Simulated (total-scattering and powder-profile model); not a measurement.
# Reading crystallite size from peak widths: KNa₂NiO₂

KNa₂NiO₂, monoclinic, space group C2/m (No. 12), a = 10.601 Å, b = 6.275 Å, c = 12.451 Å and β = 90.3° (computed by DFT). The lines were simulated for Cu Kα₁ radiation with everything equal but the crystallites: large ones, ones of 100 nm and 30 nm, and ones with a microstrain of 0.4 %. The left panel shows the shape that the simulation gives one line, without its neighbours; the right one shows the widths of all lines.

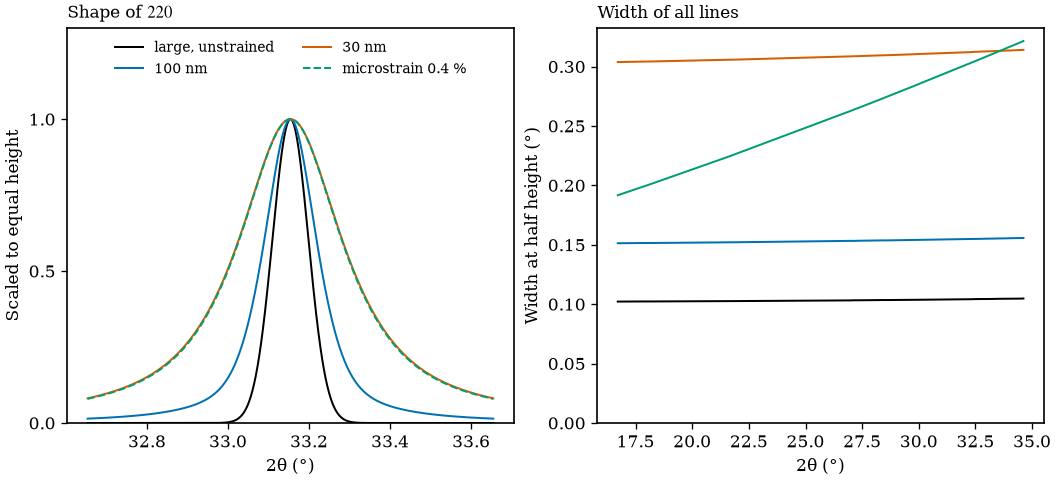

(220) at 33.2° is 0.104° wide for large, unstrained crystallites, which is the instrument's share, and 0.313° for crystallites of 30 nm. Scherrer's formula D = 0.9λ/(β cos θ), with the difference of 0.209° as β, gives 40 nm against the 30 nm put in; the two widths don't simply add, since the instrument's part is Gaussian and that of the size Lorentzian. Microstrain, a spread of the lattice constants, broadens lines by 4ε tan θ and so acts most at high angles (0.192° to 0.322° wide over this range at 0.4 %), while the size broadens them by 1/cos θ, nearly evenly at low angles. That difference tells the two apart. Whether KNa₂NiO₂ takes this structure at room conditions isn't tested here.
